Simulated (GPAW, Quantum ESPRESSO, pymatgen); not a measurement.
# YPt3: is the PBEsol cell converged?

The experiment: a structure determination of YPt3 (Journal of the Less-Common Metals 23 271 1971; from the Crystallography Open Database) gives coordinates of symmetry Pm-3m and, in the standard setting, a = 4.0761 Å; the temperature isn't stated. Of 1 other database entry left by a screen for date, conditions and known doubts (one for each paper, copies merged, outliers from papers on other subjects dropped), 1 agrees within 0.3 % on the edges; its volume differs by -0.5 %. The runs start from another database entry of the same phase, one of these (a = 4.0690 Å). The calculations give a static lattice, without the thermal and zero-point expansion that the measured cell holds, so a cell somewhat smaller than measured can be the better one. The base settings aren't converged: a higher cutoff moves the PBEsol volume by +0.3 %. Before PBEsol is judged against this, how far do numerical settings move its result?

Main program and level: Quantum ESPRESSO 7.5; plane-wave DFT, scalar-relativistic, without spin-orbit coupling; levels PBEsol, program as each step says.

## 1. The structure

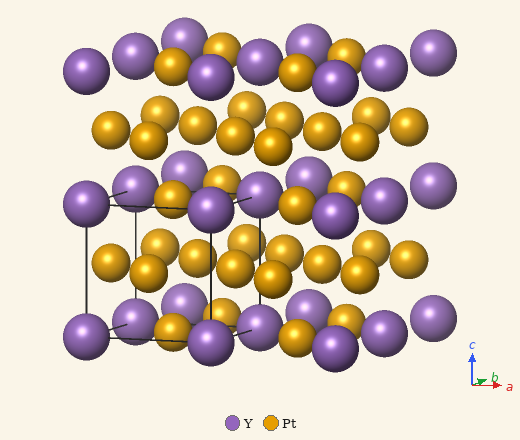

The cell as given, slightly off an axis (yttrium purple, platinum orange). 2×2×2 cells are drawn. Some periodic images of atoms are drawn too.

## 2. PBEsol, the base run (Quantum ESPRESSO, GBRV 1.5 ultrasoft)

The work starts with PBEsol at the base settings of this series. The cutoff is 544 eV.

Contents of pw.in:

```
&control
  calculation = 'vc-relax'
  pseudo_dir = './'
  outdir = './tmp'
  disk_io = 'none'
  tstress = .true.
  tprnfor = .true.
  forc_conv_thr = 3.89e-04
  etot_conv_thr = 1.0e-4
  nstep = 60
/
&system
  ibrav = 0
  nat = 4
  ntyp = 2
  ecutwfc = 40
  ecutrho = 240
  occupations = 'smearing'
  smearing = 'fd'
  degauss = 0.00367
/
&electrons
  conv_thr = 2.0e-08
  mixing_beta = 0.4
  electron_maxstep = 120
/
&ions
/
&cell
  press_conv_thr = 0.15
/
ATOMIC_SPECIES
  Y 88.906 y_pbesol_v1.4.uspp.F.UPF
  Pt 195.084 pt_pbesol_v1.4.uspp.F.UPF
CELL_PARAMETERS angstrom
  4.06900000 0.00000000 0.00000000
  0.00000000 4.06900000 0.00000000
  0.00000000 0.00000000 4.06900000
ATOMIC_POSITIONS crystal
  Y 0.00000000 0.00000000 0.00000000
  Pt 0.00000000 0.50000000 0.50000000
  Pt 0.50000000 0.00000000 0.50000000
  Pt 0.50000000 0.50000000 0.00000000
K_POINTS automatic
  8 8 8 0 0 0
```

Launch:

```console
> OMP_NUM_THREADS=1 mpirun -n 4 pw.x -nk 4 -in pw.in > pw.x.log
```

The log of the run:

```text
Program PWSCF v.7.5 starts

     This program is part of the open-source Quantum ESPRESSO suite
     for quantum simulation of materials; please cite
         "P. Giannozzi et al., J. Phys.:Condens. Matter 21 395502 (2009);
         "P. Giannozzi et al., J. Phys.:Condens. Matter 29 465901 (2017);
         "P. Giannozzi et al., J. Chem. Phys. 152 154105 (2020);
          URL
     in publications or presentations arising from this work. More details at

     Parallel version (MPI & OpenMP), running on       4 processor cores
     Number of MPI processes:                 4
     Threads/MPI process:                     1

     MPI processes distributed on     1 nodes
     30761 MiB available memory on the printing compute node when the environment starts

     Current dimensions of program PWSCF are:
     Max number of different atomic species (ntypx) = 10
     Max number of k-points (npk) =  40000
     Max angular momentum in pseudopotentials (lmaxx) =  4
     Message from routine setup:
     using ibrav=0 with symmetry is DISCOURAGED, use correct ibrav instead

     K-points division:     npool     =       4
     Subspace diagonalization in iterative solution of the eigenvalue problem:
     a serial algorithm will be used

     G-vector sticks info
     --------------------
     sticks:   dense  smooth     PW     G-vecs:    dense   smooth      PW
     Sum        1117     749    241                28425    15515    2721

     Using Slab Decomposition

     bravais-lattice index     =            0
     lattice parameter (alat)  =       7.6893  a.u.
     unit-cell volume          =     454.6317 (a.u.)^3
     number of atoms/cell      =            4
     number of atomic types    =            2
     number of electrons       =        59.00
     number of Kohn-Sham states=           36
     kinetic-energy cutoff     =      40.0000  Ry
     charge density cutoff     =     240.0000  Ry
     scf convergence threshold =      2.0E-08
     mixing beta               =       0.4000
     number of iterations used =            8  plain     mixing
     energy convergence thresh.=      1.0E-04
     force convergence thresh. =      3.9E-04
     press convergence thresh. =      1.5E-01
     Exchange-correlation= SLA  PW   PSX  PSC
                           (   1   4  10   8   0   0   0)
     nstep                     =           60

     celldm(1)=   7.689296  celldm(2)=   0.000000  celldm(3)=   0.000000
     celldm(4)=   0.000000  celldm(5)=   0.000000  celldm(6)=   0.000000

     crystal axes: (cart. coord. in units of alat)
               a(1) = (   1.000000   0.000000   0.000000 )
               a(2) = (   0.000000   1.000000   0.000000 )
               a(3) = (   0.000000   0.000000   1.000000 )

     reciprocal axes: (cart. coord. in units 2 pi/alat)
               b(1) = (  1.000000  0.000000  0.000000 )
               b(2) = (  0.000000  1.000000  0.000000 )
               b(3) = (  0.000000  0.000000  1.000000 )

     PseudoPot. # 1 for Y  read from file:
     ./y_pbesol_v1.4.uspp.F.UPF
     Pseudo is Ultrasoft + core correction, Zval = 11.0
     Generated by new atomic code, or converted to UPF format
     Using radial grid of  885 points,  6 beta functions with:
                l(1) =   0
                l(2) =   0
                l(3) =   1
                l(4) =   1
                l(5) =   2
                l(6) =   2
     Q(r) pseudized with  8 coefficients,  rinner =    1.200   1.200   1.200
                                                       1.200   1.200

     PseudoPot. # 2 for Pt read from file:
     ./pt_pbesol_v1.4.uspp.F.UPF
     Pseudo is Ultrasoft + core correction, Zval = 16.0
     Generated by new atomic code, or converted to UPF format
     Using radial grid of  985 points,  6 beta functions with:
                l(1) =   0
                l(2) =   0
                l(3) =   1
                l(4) =   1
[...]
Q(r) pseudized with  8 coefficients,  rinner =    1.300   1.300   1.300
                                                       1.300   1.300

     atomic species   valence    mass     pseudopotential
     Y                11.00    88.90600     Y ( 1.00)
     Pt               16.00   195.08400     Pt( 1.00)

     48 Sym. Ops., with inversion, found

   Cartesian axes

     site n.     atom                  positions (alat units)
         1        Y      tau(   1) = (   0.0000000   0.0000000   0.0000000  )
         2        Pt     tau(   2) = (   0.0000000   0.5000000   0.5000000  )
         3        Pt     tau(   3) = (   0.5000000   0.0000000   0.5000000  )
         4        Pt     tau(   4) = (   0.5000000   0.5000000   0.0000000  )

     number of k points=    35  Fermi-Dirac smearing, width (Ry)=  0.0037
     [... k-point list left out ...]

     Dense  grid:    28425 G-vectors     FFT dimensions: (  40,  40,  40)

     Smooth grid:    15515 G-vectors     FFT dimensions: (  32,  32,  32)

     Estimated max dynamical RAM per process >      56.72 MB

     Estimated total dynamical RAM >     206.05 MB

     Initial potential from superposition of free atoms

     starting charge      57.4958, renormalised to      59.0000

     negative rho (up, down):  5.365E-01 0.000E+00
     Starting wfcs are   49 randomized atomic wfcs

[...]
crystal axes: (cart. coord. in units of alat)
               a(1) = (   0.996896   0.000000   0.000000 )
               a(2) = (   0.000000   0.996896   0.000000 )
               a(3) = (   0.000000   0.000000   0.996896 )

     reciprocal axes: (cart. coord. in units 2 pi/alat)
               b(1) = (  1.003114  0.000000  0.000000 )
               b(2) = (  0.000000  1.003114  0.000000 )
               b(3) = (  0.000000  0.000000  1.003114 )

     PseudoPot. # 1 for Y  read from file:
     ./y_pbesol_v1.4.uspp.F.UPF
     Pseudo is Ultrasoft + core correction, Zval = 11.0
     Generated by new atomic code, or converted to UPF format
     Using radial grid of  885 points,  6 beta functions with:
[...]
Q(r) pseudized with  8 coefficients,  rinner =    1.200   1.200   1.200
                                                       1.200   1.200

     PseudoPot. # 2 for Pt read from file:
     ./pt_pbesol_v1.4.uspp.F.UPF
     Pseudo is Ultrasoft + core correction, Zval = 16.0
     Generated by new atomic code, or converted to UPF format
     Using radial grid of  985 points,  6 beta functions with:
[...]
l(2) =   0
                l(3) =   1
                l(4) =   1
                l(5) =   2
                l(6) =   2
     Q(r) pseudized with  8 coefficients,  rinner =    1.300   1.300   1.300
                                                       1.300   1.300

     atomic species   valence    mass     pseudopotential
     Y                11.00    88.90600     Y ( 1.00)
     Pt               16.00   195.08400     Pt( 1.00)

     48 Sym. Ops., with inversion, found

   Cartesian axes

     site n.     atom                  positions (alat units)
         1        Y      tau(   1) = (   0.0000000   0.0000000   0.0000000  )
         2        Pt     tau(   2) = (   0.0000000   0.4984480   0.4984480  )
         3        Pt     tau(   3) = (   0.4984480   0.0000000   0.4984480  )
         4        Pt     tau(   4) = (   0.4984480   0.4984480   0.0000000  )

     number of k points=    35  Fermi-Dirac smearing, width (Ry)=  0.0037
     [... k-point list left out ...]

     Dense  grid:    28353 G-vectors     FFT dimensions: (  40,  40,  40)

     Smooth grid:    15515 G-vectors     FFT dimensions: (  32,  32,  32)

     Estimated max dynamical RAM per process >      56.95 MB

     Estimated total dynamical RAM >     207.01 MB

     Initial potential from superposition of free atoms

     starting charge      57.4958, renormalised to      59.0000

[...]
Starting wfcs are   49 randomized atomic wfcs

[...]
per-process dynamical memory:    46.8 Mb

     Self-consistent Calculation

[...]
total energy              =    -724.60373250 Ry
[...]
iteration #  9     ecut=    40.00 Ry     beta= 0.40
     Davidson diagonalization with overlap
     ethr =  7.53E-09,  avg # of iterations =  2.3

[...]
total cpu time spent up to now is       32.3 secs

     total energy              =    -724.60373669 Ry
     estimated scf accuracy    <       0.00000041 Ry

     iteration # 10     ecut=    40.00 Ry     beta= 0.40
     Davidson diagonalization with overlap
     ethr =  7.03E-10,  avg # of iterations =  2.8

[...]
total cpu time spent up to now is       33.2 secs

     total energy              =    -724.60373679 Ry
     estimated scf accuracy    <       0.00000016 Ry

     iteration # 11     ecut=    40.00 Ry     beta= 0.40
     Davidson diagonalization with overlap
     ethr =  2.67E-10,  avg # of iterations =  2.1

     negative rho (up, down):  5.012E-01 0.000E+00

     total cpu time spent up to now is       34.0 secs

     total energy              =    -724.60373682 Ry
     estimated scf accuracy    <          1.5E-09 Ry

     iteration # 12     ecut=    40.00 Ry     beta= 0.40
     Davidson diagonalization with overlap
     ethr =  2.50E-12,  avg # of iterations =  4.2

     negative rho (up, down):  5.012E-01 0.000E+00

     total cpu time spent up to now is       35.1 secs

     total energy              =    -724.60373682 Ry
     estimated scf accuracy    <          3.1E-10 Ry

     iteration # 13     ecut=    40.00 Ry     beta= 0.40
     Davidson diagonalization with overlap
     ethr =  5.26E-13,  avg # of iterations =  2.7

     negative rho (up, down):  5.012E-01 0.000E+00

     total cpu time spent up to now is       35.9 secs

     End of self-consistent calculation
     [... eigenvalues left out ...]
     the Fermi energy is    19.6073 ev

!    total energy              =    -724.60373682 Ry
     estimated scf accuracy    <          7.2E-12 Ry
     smearing contrib. (-TS)   =      -0.00210273 Ry
     internal energy E=F+TS    =    -724.60163410 Ry

     The total energy is F=E-TS. E is the sum of the following terms:
     one-electron contribution =     -95.15278966 Ry
     hartree contribution      =      94.08167508 Ry
     xc contribution           =    -197.49944015 Ry
     ewald contribution        =    -526.03107936 Ry

     convergence has been achieved in  13 iterations

     negative rho (up, down):  5.012E-01 0.000E+00

     Forces acting on atoms (cartesian axes, Ry/au):

     atom    1 type  1   force =     0.00000000    0.00000000    0.00000000
     atom    2 type  2   force =     0.00000000    0.00000000    0.00000000
     atom    3 type  2   force =     0.00000000    0.00000000    0.00000000
     atom    4 type  2   force =     0.00000000    0.00000000    0.00000000

     Total force =     0.000000     Total SCF correction =     0.000000

     Computing stress (Cartesian axis) and pressure

     negative rho (up, down):  5.012E-01 0.000E+00
          total   stress  (Ry/bohr**3)                   (kbar)     P=       -0.08
  -0.00000054   0.00000000   0.00000000           -0.08        0.00        0.00
   0.00000000  -0.00000054   0.00000000            0.00       -0.08        0.00
   0.00000000   0.00000000  -0.00000054            0.00        0.00       -0.08

     Message from routine punch:
     Nothing written, as per user request (disk_io='none')

     [... timings left out ...]
=------------------------------------------------------------------------------=
   JOB DONE.
=------------------------------------------------------------------------------=
```

Run time: 37 s. Hardware: 4 MPI ranks of Arm Neoverse V1, shared host; peak memory 0.37 GiB.

Step by step:

| step | energy less that of the first step (eV) | largest force (eV/Å) | volume (Å³) |
| --- | --- | --- | --- |
| 1 | 0.0000 | 0.0000 | 67.37 |
| 2 | -0.0036 | 0.0000 | 66.75 |
| 3 | -0.0036 | 0.0000 | 66.74 |
| 4 | -0.0004 | 0.0000 | 66.74 |

| conventional cell, symmetrised | before | after | change |
| --- | --- | --- | --- |
| a (Å) | 4.069 | 4.056 | -0.3 % |
| b (Å) | 4.069 | 4.056 | -0.3 % |
| c (Å) | 4.069 | 4.056 | -0.3 % |
| volume (Å³/atom) | 16.84 | 16.69 | -0.9 % |

Final coordinates:

```xyz
4
Lattice="4.0564 0.0000 0.0000 0.0000 4.0564 0.0000 0.0000 0.0000 4.0564" Properties=species:S:1:pos:R:3 pbc="T T T"
Y     0.0000    0.0000    0.0000
Pt    0.0000    2.0282    2.0282
Pt    2.0282    0.0000    2.0282
Pt    2.0282    2.0282    0.0000
```

Quantum ESPRESSO ends a cell relaxation with one calculation on a basis chosen anew, whose energy isn't comparable with those of the walk. The program keeps the symmetry of the start, so no distortion to lower symmetry was tested.

Conventional cell: a = 4.0564 Å (-0.48 %); volume 16.686 Å³ an atom.

PBEsol: volume error -1.4 %.

## 3. PBEsol, cutoff 735 eV

This run takes the base input with another plane-wave cutoff, for wavefunctions and density alike. Stress converges more slowly with the basis than energy does, so cells feel a low cutoff first.

Edit pw.in of step 2 so:

```diff
@@ -15,4 +15,4 @@
   ntyp = 2
-  ecutwfc = 40
-  ecutrho = 240
+  ecutwfc = 54
+  ecutrho = 324
   occupations = 'smearing'
```

The log of the run:

```text
[banner, memory and clock lines left out]
Program PWSCF v.7.5 starts

          URL

     Message from routine setup:
     using ibrav=0 with symmetry is DISCOURAGED, use correct ibrav instead

     G-vector sticks info

     bravais-lattice index     =            0
     lattice parameter (alat)  =       7.6893  a.u.
     unit-cell volume          =     454.6317 (a.u.)^3
     number of atoms/cell      =            4
[...]
Computing stress (Cartesian axis) and pressure

     negative rho (up, down):  5.206E-01 0.000E+00
          total   stress  (Ry/bohr**3)                   (kbar)     P=        0.04
[...]
0.00000000   0.00000029   0.00000000            0.00        0.04        0.00
   0.00000000   0.00000000   0.00000029            0.00        0.00        0.04

     Message from routine punch:
     Nothing written, as per user request (disk_io='none')

     [... timings left out ...]
[key lines of the parts left out:]
!    total energy              =    -724.60871824 Ry
the Fermi energy is    19.5291 ev
convergence has been achieved in  13 iterations
```

Wall time 80 s (4 MPI ranks); peak memory 0.47 GiB; 5.3 min of CPU time.

Conventional cell: a = 4.0606 Å (-0.38 %); volume 16.738 Å³ an atom.

PBEsol, cutoff 735 eV: volume error -1.1 %, against -1.4 % for PBEsol; the edges move by 0.10 % at most.

## 4. PBEsol, k-mesh 6×6×6

This run takes the base input with another k-mesh, to see whether the cell has converged in Brillouin-zone sampling.

Edit pw.in of step 3 so:

```diff
@@ -15,4 +15,4 @@
   ntyp = 2
-  ecutwfc = 54
-  ecutrho = 324
+  ecutwfc = 40
+  ecutrho = 240
   occupations = 'smearing'
@@ -44,2 +44,2 @@
 K_POINTS automatic
-  8 8 8 0 0 0
+  6 6 6 0 0 0
```

The log of the run:

```text
[banner, memory and clock lines left out]
Program PWSCF v.7.5 starts

          URL

     Message from routine setup:
     using ibrav=0 with symmetry is DISCOURAGED, use correct ibrav instead

     G-vector sticks info

     bravais-lattice index     =            0
     lattice parameter (alat)  =       7.6893  a.u.
     unit-cell volume          =     454.6317 (a.u.)^3
     number of atoms/cell      =            4
[...]
Computing stress (Cartesian axis) and pressure

     negative rho (up, down):  5.009E-01 0.000E+00
          total   stress  (Ry/bohr**3)                   (kbar)     P=        0.01
[...]
0.00000000   0.00000003   0.00000000            0.00        0.01        0.00
   0.00000000   0.00000000   0.00000003            0.00        0.00        0.01

     Message from routine punch:
     Nothing written, as per user request (disk_io='none')

     [... timings left out ...]
[key lines of the parts left out:]
!    total energy              =    -724.60688377 Ry
the Fermi energy is    19.5628 ev
convergence has been achieved in  13 iterations
```

Run time: 24 s. Hardware: 4 MPI ranks; peak memory 0.35 GiB; 96 s of CPU time.

Conventional cell: a = 4.0545 Å (-0.53 %); volume 16.663 Å³ an atom.

PBEsol, k-mesh 6×6×6: volume error -1.6 %, against -1.4 % for PBEsol; the edges move by 0.05 % at most.

## 5. PBEsol, cutoff 408 eV

This run takes the base input with another plane-wave cutoff, for wavefunctions and density alike. Stress converges more slowly with the basis than energy does, so cells feel a low cutoff first.

Edit pw.in of step 4 so:

```diff
@@ -15,4 +15,4 @@
   ntyp = 2
-  ecutwfc = 40
-  ecutrho = 240
+  ecutwfc = 30
+  ecutrho = 180
   occupations = 'smearing'
@@ -44,2 +44,2 @@
 K_POINTS automatic
-  6 6 6 0 0 0
+  8 8 8 0 0 0
```

The log of the run:

```text
[banner, memory and clock lines left out]
Program PWSCF v.7.5 starts

          URL

     Message from routine setup:
     using ibrav=0 with symmetry is DISCOURAGED, use correct ibrav instead

     G-vector sticks info

     bravais-lattice index     =            0
     lattice parameter (alat)  =       7.6893  a.u.
     unit-cell volume          =     454.6317 (a.u.)^3
     number of atoms/cell      =            4
[...]
Computing stress (Cartesian axis) and pressure

     negative rho (up, down):  5.319E-01 0.000E+00
          total   stress  (Ry/bohr**3)                   (kbar)     P=       -7.10
[...]
0.00000000  -0.00004828   0.00000000            0.00       -7.10        0.00
   0.00000000   0.00000000  -0.00004828            0.00        0.00       -7.10

     Message from routine punch:
     Nothing written, as per user request (disk_io='none')

     [... timings left out ...]
[key lines of the parts left out:]
!    total energy              =    -724.59461840 Ry
the Fermi energy is    19.8108 ev
convergence has been achieved in  13 iterations
```

Wall time 40 s (4 MPI ranks); peak memory 0.3 GiB.

Conventional cell: a = 4.0455 Å (-0.75 %); volume 16.552 Å³ an atom.

The last calculation, on a fresh basis, leaves -0.71 GPa. That residue limits the comparison, and a cutoff test may show a larger error.

PBEsol, cutoff 408 eV: volume error -2.2 %, against -1.4 % for PBEsol; the edges move by 0.27 % at most.

(Part 1 of 2 ends here.)

[Logs are printed without paths, hosts, clocks, repeated set-up lines and the standing remarks that a program may print on its own settings, such as how far it seeks lower states.]

[Hosts, paths, dates, database ids (printed as entryN), source tags and the programs' standing remarks are cut or masked in the printed files.]

[Quantum ESPRESSO's closing line is left out.]
